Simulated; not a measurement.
# Structure of RbCl

RbCl in the cubic space group Pm3̄m; a = 3.785 Å. The picture shows the structure after relaxing cell and atoms with LDA.

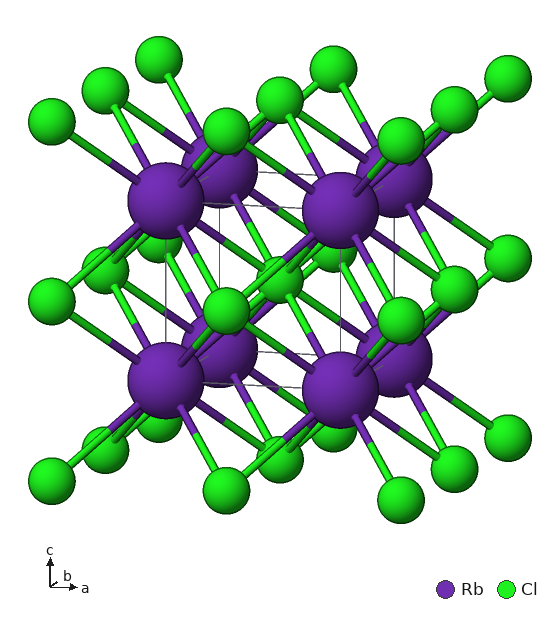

Atoms beyond the cell are drawn where they complete the neighbours of those inside.

Each Rb has eight Cl neighbours, 3.28 Å away, at the corners of a regular cube. The RbCl₈ cubes share faces, edges and corners with one another. Each Cl is bound to eight Rb. Taken together, the bonds run through the whole crystal in three dimensions.

With 1 formula unit in a cell of 54.2 Å³ the density is 3.70 g/cm³. This is not the usual form of RbCl, which has the space group Fm3̄m.

Cost of the run (cell relaxation, LDA, RbCl, 2 atoms, k-mesh 6×6×6, cutoff 420 eV): 1.1 s of wall time on 2 threads of Arm Neoverse V2, shared host.
